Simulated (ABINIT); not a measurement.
# CaF2 (Fluorite): G0W0 in ABINIT against the k mesh, part 2 of 2

Wanted: the cheapest k mesh that holds the gap of CaF2 (Fluorite).

ABINIT 10.8.3; PBE and many-body steps on it, plane waves. Known limits of the many-body steps: not at the basis limit; coarse k mesh.

So far. Step 5 (Empty states on the mesh, 8×8×8 mesh, 86 bands): On this mesh the gap is 7.332 eV. Step 6 (Screening, 2×2×2 mesh, 78 bands, screening to 163.3 eV): Local fields lower ε∞ by 7 %. On a Γ-centred mesh this coarse the value itself is usually too large, while a short band sum pulls it down.

## Step 8: Screening, 4×4×4 mesh, 78 bands, screening to 163.3 eV

This step: RPA screening on PBE, plane waves, norm-conserving pseudopotentials.

The input, run.abi:

```
acell 3*1.0 Angstrom
rprim 
  0.000000000000 2.731000000000 2.731000000000
  2.731000000000 0.000000000000 2.731000000000
  2.731000000000 2.731000000000 -0.000000000000
ntypat 2
znucl 20 9
natom 3
typat 1 2 2
xred 
  0.000000000000 0.000000000000 0.000000000000
  0.250000000000 0.250000000000 0.250000000000
  0.750000000000 0.750000000000 0.750000000000
pp_dirpath "pseudos"
pseudos "Ca.upf, F.upf"
ecut 36
ngkpt 4 4 4
nshiftk 1
shiftk 0 0 0
kptopt 1
chksymbreak 0
istwfk *1
occopt 1
irdwfk 1
optdriver 3
nband 78
ecuteps 6
inclvkb 2
awtr 1
symchi 1
indata_prefix "in"
outdata_prefix "out"
tmpdata_prefix "tmp"
```

Command:

```console
$ OMP_NUM_THREADS=1 mpirun -n 8 abinit run.abi > log
```

Output:

```text
.Version 10.8.3 of ABINIT. v10.8.2 released Aug 2026.

 Symmetries : space group Fm -3 m (#225); Bravais cF (face-center cubic)
[... echo of the input left out ...]
== DATASET  1 ==================================================================
-   mpi_nproc: 8, omp_nthreads: 1 (-1 if OMP is not activated)

--- !DatasetInfo
iteration_state: {dtset: 1, }
dimensions: {natom: 3, nkpt: 8, mband: 78, nsppol: 1, nspinor: 1, nspden: 1, mpw: 2874, }
cutoff_energies: {ecut:  36.0, pawecutdg:  -1.0, }
electrons: {nelect:   2.40000000E+01, charge:   0.00000000E+00, occopt:   1.00000000E+00, tsmear:   1.00000000E-02, }

 SCREENING: Calculation of the susceptibility and dielectric matrices

 Based on a program developped by R.W. Godby, V. Olevano, G. Onida, and L. Reining.
 Incorporated in ABINIT by V. Olevano, G.-M. Rignanese, and M. Torrent.
.Using double precision arithmetic ; gwpc =  8

[... cell and pseudopotentials left out ...]
--------------------------------------------------------------------------------

 ==== K-mesh for the wavefunctions ====
 Number of points in the irreducible wedge :     8
[... list of points left out ...]
 Together with 48 symmetry operations and time-reversal symmetry
 yields    64 points in the full Brillouin Zone.

 ==== Q-mesh for the screening function ====
 Number of points in the irreducible wedge :     8
[... list of points left out ...]
 Together with 48 symmetry operations and time-reversal symmetry
 yields    64 points in the full Brillouin Zone.

 setmesh: FFT mesh size selected  =    27x   27x   27
          total number of points  =        19683

 vcoul_init : cutoff-mode = AUXILIARY_FUNCTION
 q-points for optical limit:   1
     1)      0.000010    0.000020    0.000030

- screening: taking advantage of time-reversal symmetry
- Maximum band index for partially occupied states nbvw = 12
- Remaining bands to be divided among processors   nbcw = 66
- Number of bands treated by each node ~8

 Number of electrons calculated from density =   24.0000; Expected =   24.0000
 average of density, n =  0.087301
 r_s =    1.3984
 omega_plasma =   28.5013 [eV]

 calculating chi0 at frequencies [eV] :
  1    0.000000E+00    0.000000E+00
  2    0.000000E+00    2.850135E+01

--------------------------------------------------------------------------------
  q-point number  1        q = ( 0.000000, 0.000000, 0.000000) [r.l.u.]
--------------------------------------------------------------------------------
[... chi0 elements left out ...]
 For q-point:  0.000010 0.000020 0.000030
  dielectric constant =   2.1772
  dielectric constant without local fields =   2.3551

  Average fulfillment of the sum rule on Im[epsilon] for q-point    1 :     54.08  [%]
[... wings left out ...]
  q-point number  2        q = ( 0.250000, 0.000000, 0.000000) [r.l.u.]
--------------------------------------------------------------------------------
[... chi0 elements left out ...]
  Average fulfillment of the sum rule on Im[epsilon] for q-point    2 :     66.34  [%]

 [... 6 further q-points ...]
```

It took 8.1 s on 8 MPI ranks of Arm Neoverse V2, shared host; peak memory 1.1 GiB.

Numbers from this step:

| Quantity | Value |
| --- | --- |
| ε∞ with local fields, on this mesh, along the program's q direction | 2.177 |
| the same without local fields | 2.355 |
| plasma frequency | 28.50 eV |
| plane waves in the screening matrix | 181 |

## Step 9: 4×4×4

The self-energy is evaluated for the states that the input lists, and the levels follow from it, in one-shot runs by the linearised quasiparticle equation.

This step: G0W0 on PBE, plane waves, norm-conserving pseudopotentials.

run.abi: that of step 8 with these lines changed.

```diff
@@ -24,8 +24,17 @@
 irdwfk 1
-optdriver 3
+optdriver 4
 nband 78
+gwcalctyp 0
+ecutsigx 36
+symsigma 1
+nkptgw 2
+kptgw 
+  0.5000000000 0.5000000000 0.0000000000
+  0.0000000000 0.0000000000 0.0000000000
+bdgw 
+  10 14
+  10 15
 ecuteps 6
-inclvkb 2
-awtr 1
-symchi 1
+irdscr 1
+ppmodel 1
 indata_prefix "in"
```

Output:

```text
.Version 10.8.3 of ABINIT. v10.8.2 released Aug 2026.

 Symmetries : space group Fm -3 m (#225); Bravais cF (face-center cubic)
[... echo of the input left out ...]
== DATASET  1 ==================================================================
-   mpi_nproc: 8, omp_nthreads: 1 (-1 if OMP is not activated)

--- !DatasetInfo
iteration_state: {dtset: 1, }
dimensions: {natom: 3, nkpt: 8, mband: 78, nsppol: 1, nspinor: 1, nspden: 1, mpw: 2874, }
cutoff_energies: {ecut:  36.0, pawecutdg:  -1.0, }
electrons: {nelect:   2.40000000E+01, charge:   0.00000000E+00, occopt:   1.00000000E+00, tsmear:   1.00000000E-02, }

 SIGMA: Calculation of the GW corrections

 Based on a program developped by R.W. Godby, V. Olevano, G. Onida, and L. Reining.
 Incorporated in ABINIT by V. Olevano, G.-M. Rignanese, and M. Torrent.
.Using double precision arithmetic ; gwpc =  8

[... cell and pseudopotentials left out ...]
--------------------------------------------------------------------------------

 ==== K-mesh for the wavefunctions ====
 Number of points in the irreducible wedge :     8
[... list of points left out ...]
 Together with 48 symmetry operations and time-reversal symmetry
 yields    64 points in the full Brillouin Zone.

 ==== Q-mesh for screening function ====
 Number of points in the irreducible wedge :     8
[... list of points left out ...]
 Together with 48 symmetry operations and time-reversal symmetry
 yields    64 points in the full Brillouin Zone.

 vcoul_init : cutoff-mode = AUXILIARY_FUNCTION
 q-points for optical limit:   1
     1)      0.000010    0.000020    0.000030
 setmesh: FFT mesh size selected  =    40x   40x   40
          total number of points  =        64000

 Number of electrons calculated from density =   24.0000; Expected =   24.0000
[...]
number of omega for Sigma on real axis              0
 max omega for Sigma on real axis  [eV]           0.00
 zcut for avoiding poles [eV]                     0.10

 EPSILON^-1 parameters (SCR file):
 dimension of the eps^-1 matrix on file            181
 dimension of the eps^-1 matrix used               181
 number of plane-waves for wavefunctions          2741
 number of bands                                    78
 number of q-points in IBZ                           8
 number of frequencies                               2
 number of real frequencies                          1
 number of imag frequencies                          1

 matrix elements of self-energy operator (all in [eV])

 Perturbative Calculation

--- !SelfEnergy_ee
iteration_state: {dtset: 1, }
kpoint     : [   0.500,    0.500,    0.000, ]
spin       : 1
KS_gap     :    8.145
QP_gap     :   12.531
Delta_QP_KS:    4.386
data: !SigmaeeData |
     Band     E0 <VxcDFT>   SigX SigC(E0)      Z dSigC/dE  Sig(E)    E-E0       E
       10   0.851 -22.573 -30.056   5.109   0.818  -0.223 -24.514  -1.942  -1.090
       11   0.851 -22.573 -30.056   5.109   0.818  -0.223 -24.514  -1.942  -1.090
       12   1.210 -23.182 -30.691   5.199   0.817  -0.224 -25.070  -1.888  -0.678
[...]
--- !SelfEnergy_ee
iteration_state: {dtset: 1, }
kpoint     : [   0.000,    0.000,    0.000, ]
spin       : 1
KS_gap     :    7.585
QP_gap     :   10.555
Delta_QP_KS:    2.970
data: !SigmaeeData |
     Band     E0 <VxcDFT>   SigX SigC(E0)      Z dSigC/dE  Sig(E)    E-E0       E
[...]
14  10.399 -14.763  -7.258  -3.676   0.876  -0.141 -11.408   3.355  13.755
       15  10.399 -14.763  -7.258  -3.676   0.876  -0.141 -11.408   3.355  13.755

== END DATASET(S) ==============================================================
================================================================================

 -outvars: echo values of variables after computation  --------
           etotal      0.0000000000E+00
            nband          78
             nkpt           8
          spgroup         225
 [... the other variables as echoed above ...]

 Calculation completed.
```

Wall time 3.7 s (8 MPI ranks); peak memory 1.1 GiB; 29 s of CPU time.

Numbers from this step:

* G0W0 gap on the points computed: 10.23 eV
* starting gap on the mesh: 7.332 eV
* k of the valence top: 0.5, 0.5, 0
* k of the conduction bottom: 0, 0, 0
* Z at the valence top: 0.817
* Z at the conduction bottom: 0.891
* least direct G0W0 gap on the computed points: 10.55 eV

The gap on the mesh goes from 7.33 eV to 10.23 eV, a correction of +2.90 eV.

## Step 10: Screening, 6×6×6 mesh, 78 bands, screening to 163.3 eV

This step: RPA screening on PBE, plane waves, norm-conserving pseudopotentials.

run.abi: that of step 9 with these lines changed.

```diff
@@ -16,3 +16,3 @@
 ecut 36
-ngkpt 4 4 4
+ngkpt 6 6 6
 nshiftk 1
@@ -24,17 +24,8 @@
 irdwfk 1
-optdriver 4
+optdriver 3
 nband 78
-gwcalctyp 0
-ecutsigx 36
-symsigma 1
-nkptgw 2
-kptgw 
-  0.5000000000 0.5000000000 0.0000000000
-  0.0000000000 0.0000000000 0.0000000000
-bdgw 
-  10 14
-  10 15
 ecuteps 6
-irdscr 1
-ppmodel 1
+inclvkb 2
+awtr 1
+symchi 1
 indata_prefix "in"
```

Output:

```text
.Version 10.8.3 of ABINIT. v10.8.2 released Aug 2026.

 Symmetries : space group Fm -3 m (#225); Bravais cF (face-center cubic)
[... echo of the input left out ...]
== DATASET  1 ==================================================================
-   mpi_nproc: 8, omp_nthreads: 1 (-1 if OMP is not activated)

--- !DatasetInfo
iteration_state: {dtset: 1, }
dimensions: {natom: 3, nkpt: 16, mband: 78, nsppol: 1, nspinor: 1, nspden: 1, mpw: 2874, }
cutoff_energies: {ecut:  36.0, pawecutdg:  -1.0, }
[...]
--------------------------------------------------------------------------------
[... chi0 elements left out ...]
 For q-point:  0.000010 0.000020 0.000030
  dielectric constant =   2.1780
  dielectric constant without local fields =   2.3561

  Average fulfillment of the sum rule on Im[epsilon] for q-point    1 :     54.21  [%]
[... wings left out ...]
  q-point number  2        q = ( 0.166667, 0.000000, 0.000000) [r.l.u.]
--------------------------------------------------------------------------------
[... chi0 elements left out ...]
  Average fulfillment of the sum rule on Im[epsilon] for q-point    2 :     69.98  [%]

 [... 14 further q-points ...]
```

Run time: 45 s. Hardware: 8 MPI ranks; peak memory 1.7 GiB; 6 min of CPU time.

Numbers from this step:

| Item | Value |
| --- | --- |
| ε∞ with local fields, on this mesh, along the program's q direction | 2.178 |
| the same without local fields | 2.356 |
| plasma frequency | 28.50 eV |
| plane waves in the screening matrix | 181 |

## Step 11: 6×6×6

This step: G0W0 on PBE, plane waves, norm-conserving pseudopotentials.

run.abi: that of step 10 with these lines changed.

```diff
@@ -24,8 +24,17 @@
 irdwfk 1
-optdriver 3
+optdriver 4
 nband 78
+gwcalctyp 0
+ecutsigx 36
+symsigma 1
+nkptgw 2
+kptgw 
+  0.5000000000 0.5000000000 0.0000000000
+  0.0000000000 0.0000000000 0.0000000000
+bdgw 
+  10 14
+  10 15
 ecuteps 6
-inclvkb 2
-awtr 1
-symchi 1
+irdscr 1
+ppmodel 1
 indata_prefix "in"
```

Output:

```text
.Version 10.8.3 of ABINIT. v10.8.2 released Aug 2026.

 Symmetries : space group Fm -3 m (#225); Bravais cF (face-center cubic)
[... echo of the input left out ...]
== DATASET  1 ==================================================================
-   mpi_nproc: 8, omp_nthreads: 1 (-1 if OMP is not activated)

--- !DatasetInfo
iteration_state: {dtset: 1, }
dimensions: {natom: 3, nkpt: 16, mband: 78, nsppol: 1, nspinor: 1, nspden: 1, mpw: 2874, }
cutoff_energies: {ecut:  36.0, pawecutdg:  -1.0, }
[...]
Band     E0 <VxcDFT>   SigX SigC(E0)      Z dSigC/dE  Sig(E)    E-E0       E
[...]
14  10.399 -14.763  -7.265  -3.695   0.876  -0.142 -11.433   3.330  13.730
       15  10.399 -14.763  -7.265  -3.695   0.876  -0.142 -11.433   3.330  13.730

== END DATASET(S) ==============================================================
================================================================================

 -outvars: echo values of variables after computation  --------
           etotal      0.0000000000E+00
            nband          78
             nkpt          16
          spgroup         225
 [... the other variables as echoed above ...]

 Calculation completed.
```

It took 5.8 s on 8 MPI ranks; peak memory 1.3 GiB.

This step gave:

```
G0W0 gap on the points computed              : 10.25 eV
starting gap on the mesh                     : 7.332 eV
k of the valence top                         : 0.5, 0.5, 0
k of the conduction bottom                   : 0, 0, 0
least direct G0W0 gap on the computed points : 10.57 eV
```

Against the run before, the gap moves by +0.019 eV.

## Step 12: Screening, 8×8×8 mesh, 78 bands, screening to 163.3 eV

This step: RPA screening on PBE, plane waves, norm-conserving pseudopotentials.

run.abi: that of step 11 with these lines changed.

```diff
@@ -16,3 +16,3 @@
 ecut 36
-ngkpt 6 6 6
+ngkpt 8 8 8
 nshiftk 1
@@ -24,17 +24,8 @@
 irdwfk 1
-optdriver 4
+optdriver 3
 nband 78
-gwcalctyp 0
-ecutsigx 36
-symsigma 1
-nkptgw 2
-kptgw 
-  0.5000000000 0.5000000000 0.0000000000
-  0.0000000000 0.0000000000 0.0000000000
-bdgw 
-  10 14
-  10 15
 ecuteps 6
-irdscr 1
-ppmodel 1
+inclvkb 2
+awtr 1
+symchi 1
 indata_prefix "in"
```

Output:

```text
.Version 10.8.3 of ABINIT. v10.8.2 released Aug 2026.

 Symmetries : space group Fm -3 m (#225); Bravais cF (face-center cubic)
[... echo of the input left out ...]
== DATASET  1 ==================================================================
-   mpi_nproc: 8, omp_nthreads: 1 (-1 if OMP is not activated)

--- !DatasetInfo
iteration_state: {dtset: 1, }
dimensions: {natom: 3, nkpt: 29, mband: 78, nsppol: 1, nspinor: 1, nspden: 1, mpw: 2874, }
cutoff_energies: {ecut:  36.0, pawecutdg:  -1.0, }
[...]
--------------------------------------------------------------------------------
[... chi0 elements left out ...]
 For q-point:  0.000010 0.000020 0.000030
  dielectric constant =   2.1783
  dielectric constant without local fields =   2.3564

  Average fulfillment of the sum rule on Im[epsilon] for q-point    1 :     54.17  [%]
[... wings left out ...]
  q-point number  2        q = ( 0.125000, 0.000000, 0.000000) [r.l.u.]
--------------------------------------------------------------------------------
[... chi0 elements left out ...]
  Average fulfillment of the sum rule on Im[epsilon] for q-point    2 :     71.67  [%]

 [... 27 further q-points ...]
```

Elapsed: 3.4 min, on 8 MPI ranks; peak memory 2.7 GiB; 27 min of CPU time.

This step gave:

- ε∞ with local fields, on this mesh, along the program's q direction: 2.178
- the same without local fields: 2.356
- plasma frequency: 28.50 eV
- plane waves in the screening matrix: 181

## Step 13: 8×8×8

This step: G0W0 on PBE, plane waves, norm-conserving pseudopotentials.

run.abi: that of step 12 with these lines changed.

```diff
@@ -24,8 +24,17 @@
 irdwfk 1
-optdriver 3
+optdriver 4
 nband 78
+gwcalctyp 0
+ecutsigx 36
+symsigma 1
+nkptgw 2
+kptgw 
+  0.5000000000 0.5000000000 0.0000000000
+  0.0000000000 0.0000000000 0.0000000000
+bdgw 
+  10 14
+  10 15
 ecuteps 6
-inclvkb 2
-awtr 1
-symchi 1
+irdscr 1
+ppmodel 1
 indata_prefix "in"
```

Output:

```text
.Version 10.8.3 of ABINIT. v10.8.2 released Aug 2026.

 Symmetries : space group Fm -3 m (#225); Bravais cF (face-center cubic)
[... echo of the input left out ...]
== DATASET  1 ==================================================================
-   mpi_nproc: 8, omp_nthreads: 1 (-1 if OMP is not activated)

--- !DatasetInfo
iteration_state: {dtset: 1, }
dimensions: {natom: 3, nkpt: 29, mband: 78, nsppol: 1, nspinor: 1, nspden: 1, mpw: 2874, }
cutoff_energies: {ecut:  36.0, pawecutdg:  -1.0, }
[...]
Band     E0 <VxcDFT>   SigX SigC(E0)      Z dSigC/dE  Sig(E)    E-E0       E
[...]
14  10.399 -14.763  -7.267  -3.698   0.876  -0.142 -11.436   3.327  13.726
       15  10.399 -14.763  -7.267  -3.698   0.876  -0.142 -11.436   3.327  13.726

== END DATASET(S) ==============================================================
================================================================================

 -outvars: echo values of variables after computation  --------
           etotal      0.0000000000E+00
            nband          78
             nkpt          29
          spgroup         225
 [... the other variables as echoed above ...]

 Calculation completed.
```

Elapsed: 9.6 s, on 8 MPI ranks; peak memory 2.3 GiB; 76 s of CPU time.

Numbers from this step:

```
G0W0 gap on the points computed              : 10.25 eV
starting gap on the mesh                     : 7.332 eV
k of the valence top                         : 0.5, 0.5, 0
k of the conduction bottom                   : 0, 0, 0
least direct G0W0 gap on the computed points : 10.57 eV
```

Against the run before, the gap moves by +0.001 eV.

## Step 14: The runs together

Times are wall times on 8 MPI ranks of Arm Neoverse V2, shared host, good to a factor of about two. A run's time includes the screening step that it read.

```csv
run,mesh,bands,screening cutoff (eV),DFT gap (eV),gap on the mesh (eV),direct (eV),ε∞ used,time
2×2×2,2×2×2,78,163.3,7.332,9.985,10.320,2.23,5 s
4×4×4,4×4×4,78,163.3,7.332,10.230,10.555,2.18,12 s
6×6×6,6×6×6,78,163.3,7.332,10.249,10.573,2.18,51 s
8×8×8,8×8×8,78,163.3,7.332,10.250,10.574,2.18,3.5 min
```

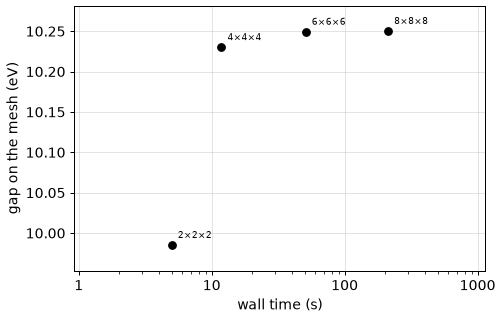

Result against wall time.

## Step 15: Outcome

| Quantity | Value |
| --- | --- |
| 2×2×2 | 9.985 eV |
| 4×4×4 | 10.230 eV |
| 6×6×6 | 10.249 eV |
| 8×8×8 | 10.250 eV |
| known limits | not at the basis limit; coarse k mesh |

What this shows: The setting moved: k mesh. From 2×2×2 to 8×8×8 the gap moves by +0.26 eV, for 42 times the time. It holds to 0.03 eV from 4×4×4 on. Bands and screening cutoff are coupled, so a series along one setting does not show full convergence. Bands and cutoff are finite, so the gap is not at the basis limit. The miss can reach some tenths of an eV and take either sign; the mesh is an error of its own. In the G0W0 runs levels were corrected at 2 k points alone, so a gap called «on the mesh» is the least over those, and an edge elsewhere would be missed. The 2×2×2 mesh is coarse for this cell, which bears on the long-range parts of exchange and screening.

[Paths, hosts, dates, memory and timing lines, banners, echoed tables and standing remarks are left out of the program output.]

[Logs are printed without paths, hosts, clocks, repeated set-up lines and the standing remarks that a program may print on its own settings, such as how far it seeks lower states.]

[Runs of the session that timed out or met a known fault of the program may be left out.]

[Hosts, paths, dates, database ids (printed as entryN), source tags and the programs' standing remarks are cut or masked in the printed files.]

[G0W0 gaps are taken among the corrected bands and points alone; a level outside them can change the order at an edge.]

[Where the unnamed code stands beside ABINIT at settings called matched, ABINIT's density can come from a denser mesh and the files from another edition; pairs whose starting gaps differed by over 0.03 eV were left out, so agreement reads better than it is.]
